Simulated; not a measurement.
**AlNH2F2: molecular dynamics**

- system: AlNH2F2
- method: RKS r2SCAN-rvv10/def2-SVP

The geometry comes from this level: PBE0-D4/def2-TZVP. Figures and captions count atoms from 1; the log counts them from 0 in places.

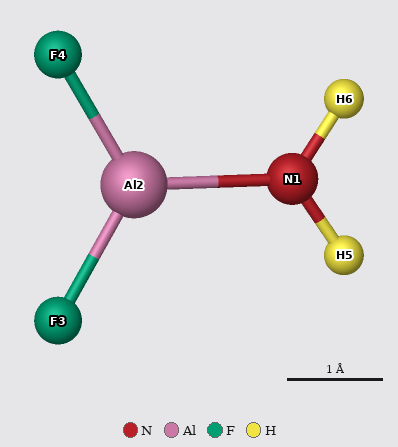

*The starting structure (ball-and-stick view, seen at an oblique angle; atoms are numbered from 1 in the order of the input). Sticks mark near contacts.*

Bond lengths as drawn: Al–F 1.64 Å, Al–N 1.75 Å and H–N 1.01 Å.

**Key numbers**

- outcome: finished
- mean temperature over the second half: 417 K
- trajectory: 20 steps, 20 fs
- ensemble: nvt_nose_hoover
- temperature in the input: 700 K
- time step: 1 fs
- potential energy (last step): −13544.9803 eV
- SCF solution under orbital rotations (last step): stable
- largest force (length of the vector) (last step): 2.368 eV/Å
- dipole moment (last step): 2.75 D
- hardware: 4 threads of Arm Neoverse V1, 23 GiB of memory available, shared host
- wall time: 37 s (CPU time 2.3 min)
- peak memory: 0.15 GiB

So short a trajectory is not equilibrated. The mean temperature stays far from the 700 K of the thermostat over the second half: the run isn't equilibrated.

**Input**
```yaml
crystal:
  periodic: [false, false, false]
  atoms:
    - {symbol: N, position_ang: [-0.352488, 0.868969, -0.156860]}
    - {symbol: Al, position_ang: [0.299535, -0.727036, 0.113501]}
    - {symbol: F, position_ang: [1.455804, -0.977417, 1.249152]}
    - {symbol: F, position_ang: [-0.230002, -2.007883, -0.763061]}
    - {symbol: H, position_ang: [-0.069648, 1.692031, 0.347645]}
    - {symbol: H, position_ang: [-1.061201, 1.087235, -0.836576]}
basis:
  gaussian: {orbitals: def2-SVP}
hamiltonian: {xc: {name: r2SCAN}, dispersion: rvv10}
md: {timestep: 1 fs, n_steps: 20, ensemble: nvt_nose_hoover, temperature: 700, initial_velocities: maxwell_boltzmann, seed: 929}
```

Run as:
```bash
dft run in.yaml --threads 4 --pin off --events-out ev --progress --plain --max-ram 10444MiB
```

**What the program printed**
```
Functional definition: r2SCAN+rVV10
  name "r2SCAN+rVV10"
  cite "Furness, Kaplan, Ning, Perdew & Sun, J. Phys. Chem. Lett. 11, 8208 (2020) doi:10.1021/acs.jpclett.0c02405"
  cite "Furness, Kaplan, Ning, Perdew & Sun, J. Phys. Chem. Lett. 11, 9248 (2020) doi:10.1021/acs.jpclett.0c03077"
  cite "Vydrov & Van Voorhis, J. Chem. Phys. 133, 244103 (2010) doi:10.1063/1.3521275"
  cite "Sabatini, Gorni & de Gironcoli, Phys. Rev. B 87, 041108(R) (2013) doi:10.1103/PhysRevB.87.041108"
  cite "Ning et al., Phys. Rev. B 106, 075422 (2022) doi:10.1103/PhysRevB.106.075422"
  parent "r2scan"
  parameter k0 = 0.174
  parameter k1 = 0.065
  parameter a1 = 4.9479
  exchange = r2scan_x(k0 = k0, k1 = k1, a1 = a1)
  correlation = r2scan_c + rvv10(11.95, 0.0093)
777 factors; their error is unknown
mean field evaluation 1: about -13535.0451 eV, gradient 7.5e1 eV
mean field evaluation 2: about -13512.7399 eV, gradient 1.2e2 eV
mean field evaluation 4: about -13545.0968 eV, gradient 9.6e0 eV
mean field evaluation 8: about -13545.2555 eV, gradient 1.5e-2 eV
mean field evaluation 16: about -13545.2089 eV, gradient 1.5e-5 eV
mean field -13545.20888872 eV, -497.7772453881 hartree, gradient 1.5e-5 eV, S^2 0.000000; 0 other end points of the search recorded, 0 dependent functions left out
the calculation of the forces begins
reference -13545.20890014 eV, -497.7772458079 hartree; 20, 20 occupied and 50, 50 virtual orbitals, 777 factors
md step     0: t =     0.00 fs  T =   700.0 K  F+E_penalty+E_count = -13545.20888872 eV  E_kin = 0.361928 eV  conserved = -13544.84696072 eV  (25 SCF iters)
these checks for a lower state are left out or cut short: starts, cluster_reference, orbital_swaps, neighbouring_geometries, increment
777 factors; their error is unknown
mean field -13545.14956322 eV, -497.7750652164 hartree, gradient 1.6e-5 eV, S^2 0.000000; 0 other end points of the search recorded, 0 dependent functions left out
[... from here on the field's lines of each further geometry are left out, up to the last ...]
md step     1: t =     1.00 fs  T =   597.3 K  F+E_penalty+E_count = -13545.14956322 eV  E_kin = 0.308818 eV  conserved = -13544.84074679 eV  (28 SCF iters)
md step     2: t =     2.00 fs  T =   511.9 K  F+E_penalty+E_count = -13545.10159324 eV  E_kin = 0.264684 eV  conserved = -13544.83691980 eV  (28 SCF iters)
md step     3: t =     3.00 fs  T =   525.8 K  F+E_penalty+E_count = -13545.11529799 eV  E_kin = 0.271850 eV  conserved = -13544.84348063 eV  (28 SCF iters)
md step     4: t =     4.00 fs  T =   500.6 K  F+E_penalty+E_count = -13545.10497308 eV  E_kin = 0.258854 eV  conserved = -13544.84618689 eV  (28 SCF iters)
md step     5: t =     5.00 fs  T =   362.0 K  F+E_penalty+E_count = -13545.02852424 eV  E_kin = 0.187186 eV  conserved = -13544.84144881 eV  (28 SCF iters)
md step     6: t =     6.00 fs  T =   221.0 K  F+E_penalty+E_count = -13544.95115439 eV  E_kin = 0.114247 eV  conserved = -13544.83706087 eV  (28 SCF iters)
md step     7: t =     7.00 fs  T =   196.5 K  F+E_penalty+E_count = -13544.93897175 eV  E_kin = 0.101603 eV  conserved = -13544.83756748 eV  (28 SCF iters)
md step     8: t =     8.00 fs  T =   274.9 K  F+E_penalty+E_count = -13544.98428066 eV  E_kin = 0.142156 eV  conserved = -13544.84239298 eV  (28 SCF iters)
md step     9: t =     9.00 fs  T =   329.7 K  F+E_penalty+E_count = -13545.01581335 eV  E_kin = 0.170454 eV  conserved = -13544.84573624 eV  (28 SCF iters)
md step    10: t =    10.00 fs  T =   291.4 K  F+E_penalty+E_count = -13544.99100813 eV  E_kin = 0.150654 eV  conserved = -13544.84085813 eV  (27 SCF iters)
md step    11: t =    11.00 fs  T =   281.9 K  F+E_penalty+E_count = -13544.98108101 eV  E_kin = 0.145750 eV  conserved = -13544.83597114 eV  (28 SCF iters)
md step    12: t =    12.00 fs  T =   402.6 K  F+E_penalty+E_count = -13545.04946971 eV  E_kin = 0.208176 eV  conserved = -13544.84211668 eV  (28 SCF iters)
md step    13: t =    13.00 fs  T =   519.2 K  F+E_penalty+E_count = -13545.11410510 eV  E_kin = 0.268448 eV  conserved = -13544.84674631 eV  (28 SCF iters)
md step    14: t =    14.00 fs  T =   508.2 K  F+E_penalty+E_count = -13545.10454767 eV  E_kin = 0.262740 eV  conserved = -13544.84320897 eV  (28 SCF iters)
md step    15: t =    15.00 fs  T =   441.5 K  F+E_penalty+E_count = -13545.06525050 eV  E_kin = 0.228263 eV  conserved = -13544.83869121 eV  (29 SCF iters)
md step    16: t =    16.00 fs  T =   437.0 K  F+E_penalty+E_count = -13545.06244455 eV  E_kin = 0.225930 eV  conserved = -13544.83851511 eV  (29 SCF iters)
md step    17: t =    17.00 fs  T =   499.2 K  F+E_penalty+E_count = -13545.09854768 eV  E_kin = 0.258082 eV  conserved = -13544.84280036 eV  (27 SCF iters)
md step    18: t =    18.00 fs  T =   515.0 K  F+E_penalty+E_count = -13545.11007632 eV  E_kin = 0.266278 eV  conserved = -13544.84651178 eV  (28 SCF iters)
md step    19: t =    19.00 fs  T =   406.1 K  F+E_penalty+E_count = -13545.04927992 eV  E_kin = 0.209980 eV  conserved = -13544.84237027 eV  (28 SCF iters)
the calculation of the forces begins
reference -13544.98032885 eV, -497.7688459677 hartree; 20, 20 occupied and 50, 50 virtual orbitals, 777 factors
777 factors; their error is unknown
mean field evaluation 192: about -13544.9803 eV, gradient 5.2e-6 eV
mean field -13544.98031764 eV, -497.7688455557 hartree, gradient 1.5e-5 eV, S^2 0.000000; 1 other end points of the search recorded, 0 dependent functions left out
the calculation of the forces begins
reference -13544.98032885 eV, -497.7688459677 hartree; 20, 20 occupied and 50, 50 virtual orbitals, 777 factors
md step    20: t =    20.00 fs  T =   285.6 K  F+E_penalty+E_count = -13544.98031764 eV  E_kin = 0.147668 eV  conserved = -13544.83600323 eV  (27 SCF iters)
```

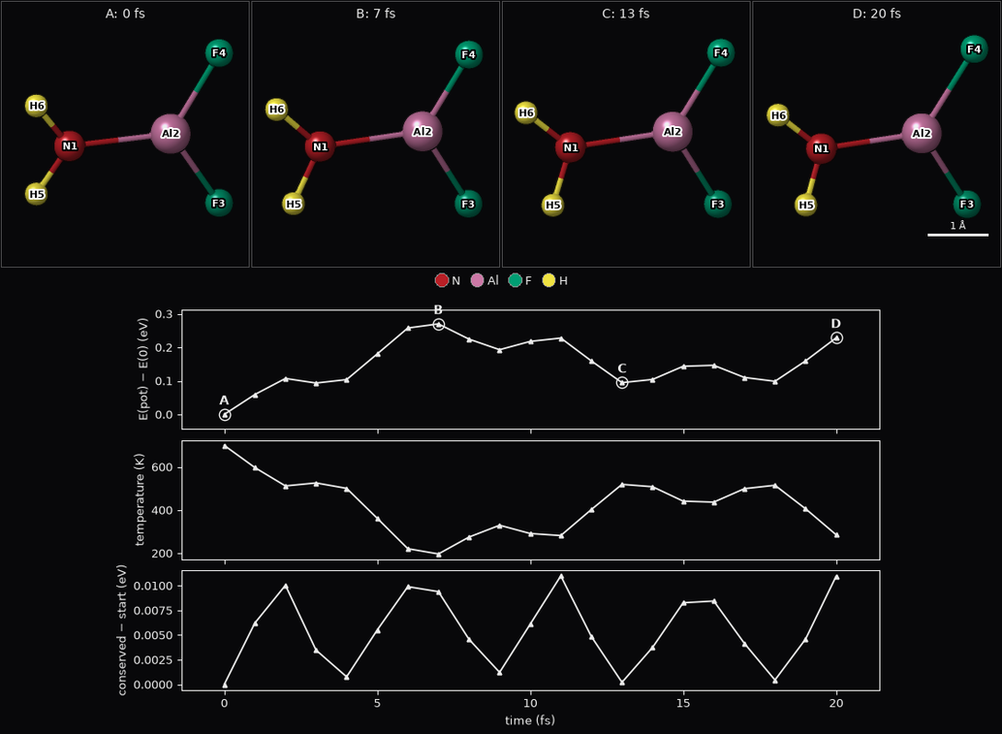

*Frames of the molecular dynamics (ball-and-stick, seen at a tilt) above the curves, on which the letters mark them.*

The trajectory kept here has 21 frames over 20 fs. The temperature starts at 700 K, ranges from 197 to 700 K and averages 417 K over the second half. The potential energy ends 0.229 eV above its first value. The conserved quantity stays within 0.011 eV. After an unweighted best fit of the last frame on the first, the root-mean-square displacement is 0.18 Å.

```
Total energy: -13544.98032885 eV, -497.7688459677 hartree
Atom 0 at    -0.326499     0.880054    -0.101516 Å, force     0.357811    -1.834550     0.237162 eV/Å
Atom 1 at     0.293183    -0.721803     0.099790 Å, force    -0.794689    -1.954569    -1.075140 eV/Å
Atom 2 at     1.440579    -0.916617     1.263189 Å, force     0.312299    -0.151483     0.125467 eV/Å
Atom 3 at    -0.242567    -2.087241    -0.805198 Å, force     0.571024     1.425438     1.012713 eV/Å
Atom 4 at     0.283755     1.569755     0.216428 Å, force     1.142263     1.796006     0.817856 eV/Å
Atom 5 at    -1.081949     1.265164    -0.577766 Å, force    -1.588709     0.719159    -1.118058 eV/Å
Dipole moment:    -0.137359     0.547333    -0.095123 e Å
```

**Trajectory as extended XYZ (Å, eV, eV/Å), 21 frames, from step=0 to step=20**
```
6
Properties=species:S:1:pos:R:3:forces:R:3 step=0 time_fs=0.0 energy=-13545.20889 temperature=700.0
N    -0.3525    0.8690   -0.1569    0.1330  -0.3263   0.0558
Al    0.2995   -0.7270    0.1135   -0.1316   0.3247  -0.0561
F     1.4558   -0.9774    1.2492    0.3634  -0.0838   0.3566
F    -0.2300   -2.0079   -0.7631   -0.1640  -0.4057  -0.2731
H    -0.0696    1.6920    0.3476    0.0756   0.3532   0.1684
H    -1.0612    1.0872   -0.8366   -0.2764   0.1378  -0.2517
6
Properties=species:S:1:pos:R:3:forces:R:3 step=1 time_fs=1.0 energy=-13545.14956 temperature=597.3
N    -0.3533    0.8711   -0.1547    0.5830  -1.7230   0.1913
Al    0.2968   -0.7343    0.1081    0.0917   0.9463   0.3411
F     1.4555   -0.9741    1.2507    0.2493  -0.0685   0.2334
F    -0.2269   -2.0024   -0.7591   -0.3532  -0.8744  -0.5813
H    -0.0493    1.6708    0.3252    0.5405   1.3938   0.8693
H    -1.0516    1.1079   -0.8055   -1.1113   0.3258  -1.0538
6
Properties=species:S:1:pos:R:3:forces:R:3 step=2 time_fs=2.0 energy=-13545.10159 temperature=511.9
N    -0.3536    0.8721   -0.1524    0.6937  -2.1919   0.2316
Al    0.2942   -0.7413    0.1029    0.3346   1.5494   0.7560
F     1.4554   -0.9709    1.2524    0.1357  -0.0556   0.1091
F    -0.2240   -1.9973   -0.7554   -0.5476  -1.3593  -0.8990
H    -0.0238    1.6630    0.3111    0.7561   1.6859   1.0844
H    -1.0525    1.1316   -0.7844   -1.3726   0.3716  -1.2821
6
Properties=species:S:1:pos:R:3:forces:R:3 step=3 time_fs=3.0 energy=-13545.11530 temperature=525.8
N    -0.3535    0.8716   -0.1500    0.4503  -1.3342   0.1583
Al    0.2916   -0.7477    0.0979    0.5888   2.1058   1.1708
F     1.4553   -0.9677    1.2542    0.0285  -0.0464  -0.0101
F    -0.2213   -1.9929   -0.7521   -0.7389  -1.8403  -1.2125
H     0.0089    1.6712    0.3074    0.5016   0.9645   0.6760
H    -1.0667    1.1589   -0.7757   -0.8302   0.1507  -0.7825
6
Properties=species:S:1:pos:R:3:forces:R:3 step=4 time_fs=4.0 energy=-13545.10497 temperature=500.6
N    -0.3531    0.8702   -0.1474    0.0923   0.1443   0.0211
Al    0.2893   -0.7534    0.0933    0.8346   2.5948   1.5589
F     1.4552   -0.9645    1.2560   -0.0685  -0.0409  -0.1198
F    -0.2191   -1.9894   -0.7495   -0.9149  -2.2856  -1.5014
H     0.0465    1.6888    0.3102   -0.0362  -0.1792   0.0245
H    -1.0888    1.1877   -0.7744    0.0927  -0.2334   0.0167
6
Properties=species:S:1:pos:R:3:forces:R:3 step=5 time_fs=5.0 energy=-13545.02852 temperature=362.0
N    -0.3526    0.8688   -0.1449   -0.1602   1.3683  -0.0993
Al    0.2872   -0.7581    0.0893    1.0464   2.9991   1.8898
F     1.4551   -0.9614    1.2576   -0.1527  -0.0382  -0.2169
F    -0.2173   -1.9871   -0.7476   -1.0614  -2.6591  -1.7421
H     0.0837    1.7046    0.3132   -0.5374  -1.0866  -0.4799
H    -1.1099    1.2142   -0.7730    0.8653  -0.5835   0.6483
6
Properties=species:S:1:pos:R:3:forces:R:3 step=6 time_fs=6.0 energy=-13544.95115 temperature=221.0
N    -0.3522    0.8684   -0.1424   -0.2267   1.9568  -0.1478
Al    0.2856   -0.7618    0.0860    1.2001   3.3019   2.1366
F     1.4549   -0.9582    1.2592   -0.2217  -0.0370  -0.2987
F    -0.2160   -1.9862   -0.7466   -1.1658  -2.9295  -1.9138
H     0.1158    1.7100    0.3116   -0.8309  -1.5118  -0.7064
H    -1.1229    1.2351   -0.7654    1.2450  -0.7803   0.9301
6
Properties=species:S:1:pos:R:3:forces:R:3 step=7 time_fs=7.0 energy=-13544.93897 temperature=196.5
N    -0.3520    0.8694   -0.1400   -0.1075   1.8408  -0.1047
Al    0.2843   -0.7642    0.0834    1.2781   3.4839   2.2785
F     1.4546   -0.9551    1.2607   -0.2736  -0.0365  -0.3631
F    -0.2153   -1.9867   -0.7466   -1.2181  -3.0724  -2.0001
H     0.1399    1.7009    0.3032   -0.8577  -1.4381  -0.6574
H    -1.1238    1.2486   -0.7489    1.1787  -0.7778   0.8469
6
Properties=species:S:1:pos:R:3:forces:R:3 step=8 time_fs=8.0 energy=-13544.98428 temperature=274.9
N    -0.3519    0.8716   -0.1376    0.1657   1.0212   0.0280
Al    0.2835   -0.7655    0.0817    1.2736   3.5260   2.3049
F     1.4541   -0.9520    1.2619   -0.3071  -0.0359  -0.4090
F    -0.2153   -1.9888   -0.7476   -1.2128  -3.0736  -1.9918
H     0.1558    1.6780    0.2886   -0.5793  -0.8833  -0.3522
H    -1.1136    1.2546   -0.7242    0.6599  -0.5544   0.4200
6
Properties=species:S:1:pos:R:3:forces:R:3 step=9 time_fs=9.0 energy=-13545.01581 temperature=329.7
N    -0.3516    0.8745   -0.1353    0.5116  -0.3959   0.2162
Al    0.2832   -0.7655    0.0807    1.1915   3.4136   2.2169
F     1.4535   -0.9489    1.2630   -0.3217  -0.0352  -0.4355
F    -0.2158   -1.9925   -0.7496   -1.1499  -2.9331  -1.8889
H     0.1662    1.6467    0.2705    0.0080   0.0810   0.1627
H    -1.0969    1.2553   -0.6956   -0.2394  -0.1304  -0.2715
6
Properties=species:S:1:pos:R:3:forces:R:3 step=10 time_fs=10.0 energy=-13544.99101 temperature=291.4
N    -0.3510    0.8772   -0.1328    0.7649  -1.9154   0.3683
Al    0.2833   -0.7642    0.0806    1.0476   3.1414   2.0268
F     1.4528   -0.9458    1.2638   -0.3166  -0.0352  -0.4420
F    -0.2170   -1.9976   -0.7526   -1.0358  -2.6647  -1.7010
H     0.1766    1.6162    0.2540    0.7187   1.1339   0.7061
H    -1.0826    1.2548   -0.6695   -1.1787   0.3400  -0.9582
6
Properties=species:S:1:pos:R:3:forces:R:3 step=11 time_fs=11.0 energy=-13544.98108 temperature=281.9
N    -0.3499    0.8785   -0.1300    0.7693  -2.5868   0.3780
Al    0.2838   -0.7618    0.0812    0.8634   2.7188   1.7547
F     1.4518   -0.9428    1.2644   -0.2917  -0.0375  -0.4281
F    -0.2186   -2.0041   -0.7564   -0.8812  -2.2940  -1.4450
H     0.1940    1.5965    0.2443    1.0738   1.6454   0.9349
H    -1.0796    1.2575   -0.6526   -1.5337   0.5541  -1.1944
6
Properties=species:S:1:pos:R:3:forces:R:3 step=12 time_fs=12.0 energy=-13545.04947 temperature=402.6
N    -0.3482    0.8781   -0.1270    0.5698  -1.8737   0.2456
Al    0.2846   -0.7585    0.0824    0.6591   2.1742   1.4248
F     1.4508   -0.9397    1.2647   -0.2481  -0.0433  -0.3947
F    -0.2208   -2.0118   -0.7610   -0.6990  -1.8520  -1.1423
H     0.2216    1.5925    0.2435    0.7087   1.2478   0.6614
H    -1.0912    1.2656   -0.6471   -0.9904   0.3470  -0.7949
6
Properties=species:S:1:pos:R:3:forces:R:3 step=13 time_fs=13.0 energy=-13545.11411 temperature=519.2
N    -0.3461    0.8763   -0.1238    0.3411  -0.3777   0.0708
Al    0.2856   -0.7544    0.0841    0.4489   1.5553   1.0630
F     1.4496   -0.9367    1.2649   -0.1892  -0.0527  -0.3448
F    -0.2232   -2.0204   -0.7662   -0.5034  -1.3716  -0.8157
H     0.2560    1.6005    0.2491   -0.1216   0.3366   0.1200
H    -1.1123    1.2769   -0.6492    0.0242  -0.0899  -0.0933
6
Properties=species:S:1:pos:R:3:forces:R:3 step=14 time_fs=14.0 energy=-13545.10455 temperature=508.2
N    -0.3438    0.8743   -0.1206    0.1846   0.9855  -0.0639
Al    0.2868   -0.7497    0.0862    0.2397   0.9123   0.6909
F     1.4483   -0.9337    1.2649   -0.1195  -0.0645  -0.2828
F    -0.2260   -2.0297   -0.7717   -0.3063  -0.8805  -0.4850
H     0.2893    1.6117    0.2558   -0.9036  -0.4810  -0.3503
H    -1.1332    1.2874   -0.6522    0.9050  -0.4717   0.4911
6
Properties=species:S:1:pos:R:3:forces:R:3 step=15 time_fs=15.0 energy=-13545.06525 temperature=441.5
N    -0.3414    0.8730   -0.1174    0.1275   1.7740  -0.1223
Al    0.2880   -0.7447    0.0886    0.0327   0.2855   0.3234
F     1.4469   -0.9307    1.2648   -0.0434  -0.0777  -0.2130
F    -0.2289   -2.0395   -0.7776   -0.1157  -0.3986  -0.1641
H     0.3139    1.6183    0.2591   -1.3613  -0.9246  -0.6010
H    -1.1455    1.2934   -0.6505    1.3602  -0.6587   0.7771
6
Properties=species:S:1:pos:R:3:forces:R:3 step=16 time_fs=16.0 energy=-13545.06244 temperature=437.0
N    -0.3389    0.8729   -0.1143    0.1792   1.8995  -0.0909
Al    0.2893   -0.7396    0.0911   -0.1705  -0.2929  -0.0261
F     1.4455   -0.9278    1.2645    0.0352  -0.0912  -0.1397
F    -0.2318   -2.0495   -0.7835    0.0614   0.0557   0.1352
H     0.3256    1.6161    0.2567   -1.4310  -0.9518  -0.6177
H    -1.1447    1.2931   -0.6414    1.3258  -0.6194   0.7392
6
Properties=species:S:1:pos:R:3:forces:R:3 step=17 time_fs=17.0 energy=-13545.09855 temperature=499.2
N    -0.3362    0.8741   -0.1113    0.3335   1.3580   0.0318
Al    0.2905   -0.7345    0.0935   -0.3656  -0.8049  -0.3480
F     1.4442   -0.9249    1.2642    0.1127  -0.1047  -0.0665
F    -0.2347   -2.0595   -0.7893    0.2207   0.4707   0.4055
H     0.3235    1.6048    0.2484   -1.0984  -0.5657  -0.4103
H    -1.1313    1.2869   -0.6252    0.7971  -0.3533   0.3875
6
Properties=species:S:1:pos:R:3:forces:R:3 step=18 time_fs=18.0 energy=-13545.11008 temperature=515.0
N    -0.3334    0.8762   -0.1082    0.5238   0.2170   0.2086
Al    0.2916   -0.7298    0.0959   -0.5426  -1.2452  -0.6330
F     1.4429   -0.9221    1.2639    0.1860  -0.1185   0.0034
F    -0.2375   -2.0692   -0.7950    0.3589   0.8379   0.6416
H     0.3109    1.5880    0.2362   -0.3760   0.2114  -0.0001
H    -1.1102    1.2772   -0.6052   -0.1501   0.0974  -0.2205
6
Properties=species:S:1:pos:R:3:forces:R:3 step=19 time_fs=19.0 energy=-13545.04928 temperature=406.1
N    -0.3301    0.8785   -0.1050    0.5802  -1.1370   0.3220
Al    0.2925   -0.7255    0.0980   -0.6896  -1.6239  -0.8767
F     1.4417   -0.9193    1.2635    0.2530  -0.1337   0.0679
F    -0.2402   -2.0785   -0.8003    0.4757   1.1565   0.8439
H     0.2947    1.5732    0.2239    0.5444   1.1799   0.5011
H    -1.0905    1.2685   -0.5874   -1.1636   0.5580  -0.8582
6
Properties=species:S:1:pos:R:3:forces:R:3 step=20 time_fs=20.0 energy=-13544.98032 temperature=285.6
N    -0.3265    0.8801   -0.1015    0.3578  -1.8345   0.2372
Al    0.2932   -0.7218    0.0998   -0.7947  -1.9546  -1.0751
F     1.4406   -0.9166    1.2632    0.3123  -0.1515   0.1255
F    -0.2426   -2.0872   -0.8052    0.5710   1.4254   1.0127
H     0.2838    1.5698    0.2164    1.1423   1.7960   0.8179
H    -1.0819    1.2652   -0.5778   -1.5887   0.7192  -1.1181
```

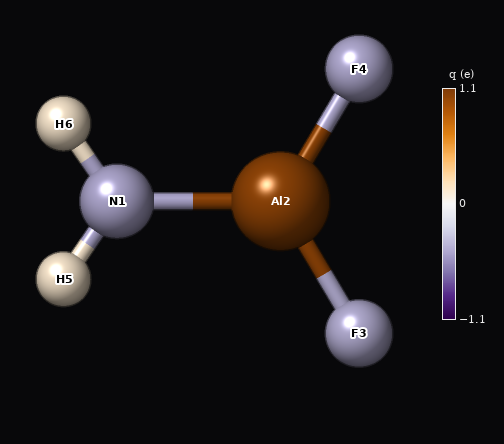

*Mulliken charges, as the colour of each atom (ball-and-stick view, seen on its broad side; atoms are numbered from 1 in the order of the input).*

By element: N −0.44, Al +1.03, F −0.43 to −0.41 and H +0.13 e.
